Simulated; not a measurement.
# Run report: C2H5BSi, geometry relaxation

- system: C2H5BSi
- method: RKS PBE0-D4/def2-TZVP

Figures and captions count atoms from 1; the log counts them from 0 in places.

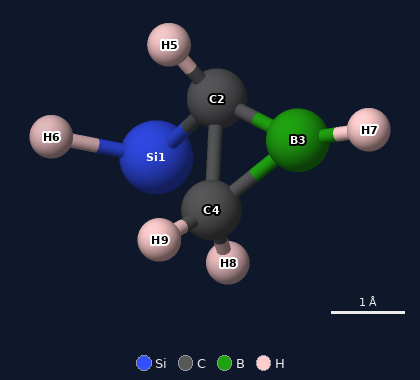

The input geometry (ball-and-stick view, seen at a tilt; atoms are numbered from 1 in the order of the input).

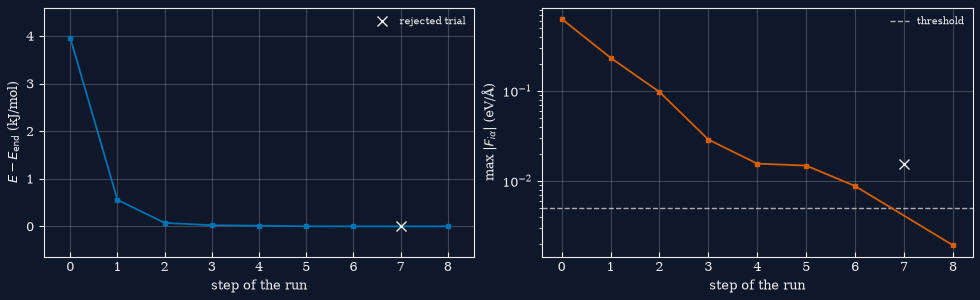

Progress of the relaxation, step by step (the first geometry is step 0 here and step 1 in the log).

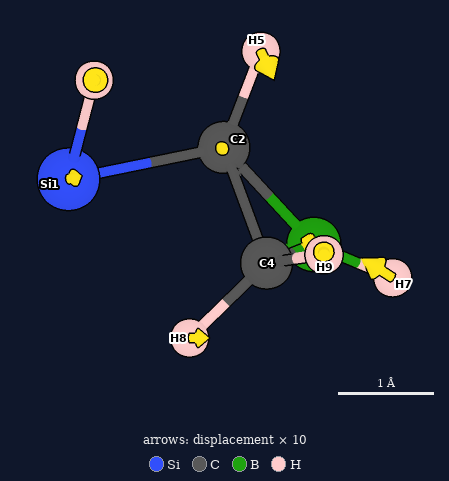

The starting structure with the displacements as yellow arrows, magnified 10 times (ball-and-stick view, seen at a tilt). The two geometries are laid on each other by the best rigid fit. The energy falls by 3.96 kJ/mol in 8 geometry steps. Largest force component: 0.63 eV/Å at the start, 0.0019 eV/Å at the end. The line search rejected the trial step at point 7 (counted from 0) and went back. The largest move after the best rigid fit is that of H7, 0.044 Å. Largest moves by element: H 0.044 Å, B 0.021 Å, Si 0.020 Å, C 0.013 Å. Distances before and after: Si1–C2 1.906 → 1.875 Å, Si1–H6 1.554 → 1.532 Å, B3–H7 1.202 → 1.181 Å, C4–H8 1.134 → 1.114 Å. (Atoms are counted from 1 in the order of the input.)

The input that produced these results follows, with the program's output.

Input:
```yaml
crystal:
  periodic: [false, false, false]
  atoms:
    - {symbol: Si, position_ang: [-1.514175, 0.422881, -0.698103]}
    - {symbol: C, position_ang: [0.356171, 0.375567, -0.336540]}
    - {symbol: B, position_ang: [1.151564, -0.825053, 0.007118]}
    - {symbol: C, position_ang: [-0.182334, -0.645106, 0.789984]}
    - {symbol: H, position_ang: [0.733371, 1.363741, -0.012225]}
    - {symbol: H, position_ang: [-1.785726, 1.649279, 0.216632]}
    - {symbol: H, position_ang: [2.191842, -1.426552, -0.005057]}
    - {symbol: H, position_ang: [-1.014268, -1.306338, 0.394480]}
    - {symbol: H, position_ang: [-0.291325, -0.425356, 1.866220]}
basis:
  gaussian: {orbitals: def2-TZVP}
hamiltonian: {xc: pbe0, dispersion: d4}
relax: {f_tol: 0.005, max_steps: 200}
```

Launch command:
```bash
dft run in.yaml --threads 2 --pin off --events-out ev --progress --plain --max-ram 4352MiB
```

What the program printed:
```
Functional definition: PBE0
  name "PBE0"
  cite "Adamo & Barone, J. Chem. Phys. 110, 6158 (1999) doi:10.1063/1.478522"
  cite "Perdew, Burke & Ernzerhof, Phys. Rev. Lett. 77, 3865 (1996) doi:10.1103/PhysRevLett.77.3865"
  parent pbe
  parameter a = 0.25
  parameter kappa = 0.804
  parameter beta = 0.06672455060314922
  exchange = (1 - a)*pbe_x(kappa = kappa, mu = beta*pi^2/3) + a*exact_x
  correlation = pbe_c(beta = beta)
1017 factors; their error is unknown
mean field evaluation 1: about -10691.3577 eV, gradient 6.0e1 eV
mean field evaluation 2: about -10670.8794 eV, gradient 9.9e1 eV
mean field evaluation 4: about -10700.2283 eV, gradient 7.6e0 eV
mean field evaluation 8: about -10700.4037 eV, gradient 1.9e-1 eV
mean field evaluation 16: about -10700.4287 eV, gradient 3.7e-4 eV
mean field -10700.42869602 eV, -393.2335015675 hartree, gradient 3.1e-5 eV, S^2 0.000000; 0 other end points of the search recorded, 0 dependent functions left out
the calculation of the forces begins
reference -10700.42872760 eV, -393.2335027280 hartree; 18, 18 occupied and 142, 142 virtual orbitals, 1017 factors
relax step   1: F+E_penalty+E_count = -10700.58782552 eV  Δ(F+E_penalty+E_count) = +0.000e0 eV  max|allowed force component| = 6.311e-1 eV/Å  Δτ_max = 0.0000 Å  (29 SCF iters, accepted)
these checks for a lower state are left out or cut short: starts, cluster_reference, orbital_swaps, neighbouring_geometries, increment
1017 factors; their error is unknown
mean field -10700.46359073 eV, -393.2347839247 hartree, gradient 1.0e-5 eV, S^2 0.000000; 0 other end points of the search recorded, 0 dependent functions left out
the calculation of the forces begins
reference -10700.46362215 eV, -393.2347850793 hartree; 18, 18 occupied and 142, 142 virtual orbitals, 1017 factors
relax step   2: F+E_penalty+E_count = -10700.62310796 eV  Δ(F+E_penalty+E_count) = -3.528e-2 eV  max|allowed force component| = 2.336e-1 eV/Å  Δτ_max = 0.0387 Å  (32 SCF iters, accepted)
these checks for a lower state are left out or cut short: starts, cluster_reference, orbital_swaps, neighbouring_geometries, increment
1017 factors; their error is unknown
mean field evaluation 32: about -10700.4686 eV, gradient 9.7e-6 eV
mean field -10700.46856879 eV, -393.2349668649 hartree, gradient 9.7e-6 eV, S^2 0.000000; 0 other end points of the search recorded, 0 dependent functions left out
the calculation of the forces begins
reference -10700.46860014 eV, -393.2349680171 hartree; 18, 18 occupied and 142, 142 virtual orbitals, 1017 factors
relax step   3: F+E_penalty+E_count = -10700.62814042 eV  Δ(F+E_penalty+E_count) = -5.032e-3 eV  max|allowed force component| = 9.751e-2 eV/Å  Δτ_max = 0.0171 Å  (34 SCF iters, accepted)
these checks for a lower state are left out or cut short: starts, cluster_reference, orbital_swaps, neighbouring_geometries, increment
1017 factors; their error is unknown
mean field -10700.46902462 eV, -393.2349836165 hartree, gradient 9.8e-6 eV, S^2 0.000000; 0 other end points of the search recorded, 0 dependent functions left out
the calculation of the forces begins
reference -10700.46905597 eV, -393.2349847686 hartree; 18, 18 occupied and 142, 142 virtual orbitals, 1017 factors
relax step   4: F+E_penalty+E_count = -10700.62864827 eV  Δ(F+E_penalty+E_count) = -5.078e-4 eV  max|allowed force component| = 2.887e-2 eV/Å  Δτ_max = 0.0098 Å  (35 SCF iters, accepted)
these checks for a lower state are left out or cut short: starts, cluster_reference, orbital_swaps, neighbouring_geometries, increment
1017 factors; their error is unknown
mean field -10700.46913619 eV, -393.2349877166 hartree, gradient 9.8e-6 eV, S^2 0.000000; 0 other end points of the search recorded, 0 dependent functions left out
the calculation of the forces begins
reference -10700.46916755 eV, -393.2349888688 hartree; 18, 18 occupied and 142, 142 virtual orbitals, 1017 factors
relax step   5: F+E_penalty+E_count = -10700.62875200 eV  Δ(F+E_penalty+E_count) = -1.037e-4 eV  max|allowed force component| = 1.561e-2 eV/Å  Δτ_max = 0.0027 Å  (35 SCF iters, accepted)
these checks for a lower state are left out or cut short: starts, cluster_reference, orbital_swaps, neighbouring_geometries, increment
1017 factors; their error is unknown
mean field -10700.46926964 eV, -393.2349926208 hartree, gradient 9.8e-6 eV, S^2 0.000000; 0 other end points of the search recorded, 0 dependent functions left out
the calculation of the forces begins
reference -10700.46930100 eV, -393.2349937731 hartree; 18, 18 occupied and 142, 142 virtual orbitals, 1017 factors
relax step   6: F+E_penalty+E_count = -10700.62887400 eV  Δ(F+E_penalty+E_count) = -1.220e-4 eV  max|allowed force component| = 1.484e-2 eV/Å  Δτ_max = 0.0063 Å  (33 SCF iters, accepted)
these checks for a lower state are left out or cut short: starts, cluster_reference, orbital_swaps, neighbouring_geometries, increment
1017 factors; their error is unknown
mean field -10700.46928767 eV, -393.2349932833 hartree, gradient 9.8e-6 eV, S^2 0.000000; 0 other end points of the search recorded, 0 dependent functions left out
the calculation of the forces begins
reference -10700.46931902 eV, -393.2349944355 hartree; 18, 18 occupied and 142, 142 virtual orbitals, 1017 factors
relax step   7: F+E_penalty+E_count = -10700.62889145 eV  Δ(F+E_penalty+E_count) = -1.745e-5 eV  max|allowed force component| = 8.806e-3 eV/Å  Δτ_max = 0.0014 Å  (35 SCF iters, accepted)
these checks for a lower state are left out or cut short: starts, cluster_reference, orbital_swaps, neighbouring_geometries, increment
1017 factors; their error is unknown
mean field evaluation 64: about -10700.4693 eV, gradient 1.5e-4 eV
mean field -10700.46928431 eV, -393.2349931598 hartree, gradient 9.8e-6 eV, S^2 0.000000; 0 other end points of the search recorded, 0 dependent functions left out
the calculation of the forces begins
reference -10700.46931567 eV, -393.2349943121 hartree; 18, 18 occupied and 142, 142 virtual orbitals, 1017 factors
relax step   8: F+E_penalty+E_count = -10700.62888770 eV  Δ(F+E_penalty+E_count) = +3.751e-6 eV  max|allowed force component| = 1.545e-2 eV/Å  Δτ_max = 0.0029 Å  (34 SCF iters, rejected (line search))
these checks for a lower state are left out or cut short: starts, cluster_reference, orbital_swaps, neighbouring_geometries, increment
1017 factors; their error is unknown
mean field -10700.46929518 eV, -393.2349935592 hartree, gradient 9.8e-6 eV, S^2 0.000000; 0 other end points of the search recorded, 0 dependent functions left out
the calculation of the forces begins
reference -10700.46932653 eV, -393.2349947114 hartree; 18, 18 occupied and 142, 142 virtual orbitals, 1017 factors
relax step   9: F+E_penalty+E_count = -10700.62890158 eV  Δ(F+E_penalty+E_count) = -1.013e-5 eV  max|allowed force component| = 1.939e-3 eV/Å  Δτ_max = 0.0014 Å  (35 SCF iters, accepted)
1017 factors; their error is unknown
mean field evaluation 96: about -10700.4693 eV, gradient 7.0e-4 eV
mean field -10700.46929518 eV, -393.2349935592 hartree, gradient 9.8e-6 eV, S^2 0.000000; 1 other end points of the search recorded, 0 dependent functions left out
the calculation of the forces begins
reference -10700.46932653 eV, -393.2349947114 hartree; 18, 18 occupied and 142, 142 virtual orbitals, 1017 factors
Total energy: -10700.62893293 eV, -393.2408601385 hartree
Atom 0 at    -1.494010     0.422095    -0.697857 Å, force    -0.000572    -0.000766     0.000363 eV/Å
Atom 1 at     0.344426     0.375939    -0.330289 Å, force    -0.000181    -0.000118    -0.001939 eV/Å
Atom 2 at     1.133360    -0.814227     0.007961 Å, force     0.000152     0.000135     0.000316 eV/Å
Atom 3 at    -0.184824    -0.650123     0.789182 Å, force    -0.000673    -0.000772     0.001647 eV/Å
Atom 4 at     0.722542     1.336430     0.017538 Å, force    -0.000150    -0.000780     0.000328 eV/Å
Atom 5 at    -1.759503     1.641085     0.190725 Å, force     0.000209     0.000716     0.000379 eV/Å
Atom 6 at     2.160019    -1.397724    -0.016307 Å, force     0.000019     0.000182     0.000275 eV/Å
Atom 7 at    -1.003032    -1.306806     0.415676 Å, force     0.001376     0.001624    -0.001131 eV/Å
Atom 8 at    -0.273858    -0.423606     1.845881 Å, force    -0.000180    -0.000221    -0.000238 eV/Å
Dipole moment:     0.216873    -0.027939     0.261596 e Å
```

Trajectory as extended XYZ (Å, eV, eV/Å), 9 frames, from step=1 to step=9:
```
9
Properties=species:S:1:pos:R:3:forces:R:3 step=1 energy=-10700.58783
Si   -1.5142    0.4229   -0.6981    0.4110   0.1275   0.2758
C     0.3562    0.3756   -0.3365   -0.0063   0.1625   0.2146
B     1.1516   -0.8251    0.0071   -0.1876   0.1673   0.0930
C    -0.1823   -0.6451    0.7900   -0.1201  -0.1532   0.1474
H     0.7334    1.3637   -0.0122   -0.1863  -0.5242  -0.1110
H    -1.7857    1.6493    0.2166    0.0883  -0.2398  -0.1747
H     2.1918   -1.4266   -0.0051   -0.4334   0.2622  -0.0049
H    -1.0143   -1.3063    0.3945    0.3426   0.3033   0.1908
H    -0.2913   -0.4254    1.8662    0.0919  -0.1056  -0.6311
9
Properties=species:S:1:pos:R:3:forces:R:3 step=2 energy=-10700.62311
Si   -1.5015    0.4130   -0.7016    0.2336   0.0789   0.1395
C     0.3522    0.3793   -0.3309   -0.0766   0.0048   0.0771
B     1.1385   -0.8183    0.0041   -0.0836   0.0883   0.0854
C    -0.1827   -0.6438    0.7906   -0.0545  -0.0807  -0.0656
H     0.7205    1.3517    0.0090   -0.0413  -0.1625  -0.0601
H    -1.7554    1.6288    0.2040   -0.0313  -0.0586  -0.0635
H     2.1666   -1.4099   -0.0121   -0.1123   0.0643  -0.0118
H    -1.0118   -1.2947    0.4062    0.1249   0.0848   0.0800
H    -0.2814   -0.4232    1.8530    0.0411  -0.0193  -0.1809
9
Properties=species:S:1:pos:R:3:forces:R:3 step=3 energy=-10700.62814
Si   -1.4906    0.4199   -0.6930    0.0252  -0.0345  -0.0368
C     0.3529    0.3780   -0.3284   -0.0975  -0.0268  -0.0334
B     1.1350   -0.8161    0.0076   -0.0142   0.0135   0.0170
C    -0.1823   -0.6465    0.7884   -0.0089  -0.0050  -0.0436
H     0.7251    1.3425    0.0089    0.0251   0.0353   0.0342
H    -1.7705    1.6328    0.1970    0.0267   0.0178   0.0199
H     2.1569   -1.4054   -0.0127    0.0318  -0.0140  -0.0073
H    -1.0049   -1.2976    0.4108   -0.0011  -0.0018  -0.0080
H    -0.2764   -0.4246    1.8440    0.0130   0.0155   0.0581
9
Properties=species:S:1:pos:R:3:forces:R:3 step=4 energy=-10700.62865
Si   -1.4905    0.4174   -0.6966   -0.0038   0.0085  -0.0062
C     0.3494    0.3782   -0.3282   -0.0289  -0.0057  -0.0166
B     1.1336   -0.8148    0.0074    0.0171  -0.0034   0.0139
C    -0.1836   -0.6467    0.7889   -0.0114  -0.0077  -0.0078
H     0.7211    1.3432    0.0121    0.0120   0.0000   0.0126
H    -1.7607    1.6322    0.1958   -0.0039   0.0054  -0.0002
H     2.1570   -1.4034   -0.0147    0.0080  -0.0009  -0.0040
H    -1.0058   -1.2986    0.4118    0.0036  -0.0023   0.0023
H    -0.2754   -0.4244    1.8460    0.0073   0.0062   0.0061
9
Properties=species:S:1:pos:R:3:forces:R:3 step=5 energy=-10700.62875
Si   -1.4912    0.4183   -0.6973   -0.0034   0.0094  -0.0015
C     0.3483    0.3776   -0.3283   -0.0156   0.0028  -0.0127
B     1.1336   -0.8149    0.0075    0.0136  -0.0010   0.0094
C    -0.1838   -0.6474    0.7889   -0.0105  -0.0104   0.0024
H     0.7209    1.3419    0.0140    0.0086  -0.0060   0.0063
H    -1.7608    1.6344    0.1942   -0.0021   0.0007  -0.0024
H     2.1580   -1.4026   -0.0155    0.0004   0.0025  -0.0024
H    -1.0055   -1.3001    0.4127    0.0053  -0.0006   0.0044
H    -0.2743   -0.4241    1.8463    0.0037   0.0026  -0.0033
9
Properties=species:S:1:pos:R:3:forces:R:3 step=6 energy=-10700.62887
Si   -1.4929    0.4211   -0.6987   -0.0018   0.0037   0.0034
C     0.3454    0.3764   -0.3287    0.0038   0.0090  -0.0118
B     1.1336   -0.8146    0.0080    0.0018   0.0010  -0.0020
C    -0.1845   -0.6493    0.7891   -0.0032  -0.0096   0.0148
H     0.7217    1.3382    0.0178    0.0007  -0.0064   0.0007
H    -1.7607    1.6394    0.1905    0.0008  -0.0024  -0.0023
H     2.1596   -1.3996   -0.0172   -0.0039   0.0031   0.0016
H    -1.0043   -1.3047    0.4155    0.0050   0.0033   0.0015
H    -0.2726   -0.4237    1.8463   -0.0032  -0.0018  -0.0059
9
Properties=species:S:1:pos:R:3:forces:R:3 step=7 energy=-10700.62889
Si   -1.4935    0.4217   -0.6986   -0.0003   0.0006   0.0024
C     0.3448    0.3760   -0.3293    0.0018   0.0071  -0.0073
B     1.1335   -0.8145    0.0079   -0.0011   0.0003  -0.0003
C    -0.1846   -0.6498    0.7892   -0.0006  -0.0051   0.0088
H     0.7221    1.3369    0.0183    0.0010  -0.0017  -0.0007
H    -1.7604    1.6405    0.1901    0.0012  -0.0009  -0.0007
H     2.1599   -1.3986   -0.0172   -0.0014   0.0012   0.0012
H    -1.0037   -1.3056    0.4159    0.0011  -0.0004  -0.0005
H    -0.2730   -0.4236    1.8461   -0.0018  -0.0011  -0.0029
9
Properties=species:S:1:pos:R:3:forces:R:3 step=8 energy=-10700.62889 accepted=F
Si   -1.4942    0.4218   -0.6969   -0.0023   0.0018  -0.0017
C     0.3444    0.3753   -0.3308    0.0101   0.0084  -0.0034
B     1.1340   -0.8142    0.0087   -0.0062  -0.0019  -0.0089
C    -0.1849   -0.6499    0.7885   -0.0007  -0.0012   0.0154
H     0.7217    1.3366    0.0160    0.0007  -0.0027   0.0007
H    -1.7588    1.6407    0.1924    0.0003  -0.0020  -0.0013
H     2.1606   -1.3979   -0.0152   -0.0010   0.0029   0.0020
H    -1.0035   -1.3058    0.4144    0.0004  -0.0050   0.0006
H    -0.2744   -0.4235    1.8453   -0.0011  -0.0003  -0.0035
9
Properties=species:S:1:pos:R:3:forces:R:3 step=9 energy=-10700.62890
Si   -1.4940    0.4221   -0.6979   -0.0006  -0.0008   0.0004
C     0.3444    0.3759   -0.3303   -0.0002  -0.0001  -0.0019
B     1.1334   -0.8142    0.0080    0.0002   0.0001   0.0003
C    -0.1848   -0.6501    0.7892   -0.0007  -0.0008   0.0016
H     0.7225    1.3364    0.0175   -0.0001  -0.0008   0.0003
H    -1.7595    1.6411    0.1907    0.0002   0.0007   0.0004
H     2.1600   -1.3977   -0.0163    0.0000   0.0002   0.0003
H    -1.0030   -1.3068    0.4157    0.0014   0.0016  -0.0011
H    -0.2739   -0.4236    1.8459   -0.0002  -0.0002  -0.0002
```

Summary:

| quantity | value |
| --- | --- |
| outcome | converged |
| total energy | −10700.6289 eV |
| mean-field energy | −10700.4693 eV |
| dispersion energy | −0.1596 eV |
| SCF solution under orbital rotations | stable |
| largest force (length of the vector) at the end | 0.002 eV/Å |
| dipole moment | 1.64 D |
| hardware | 2 threads of Arm Neoverse V1, 23 GiB of memory available, shared host |
| wall time | 38 s (CPU time 73 s) |
| peak memory | 0.33 GiB |
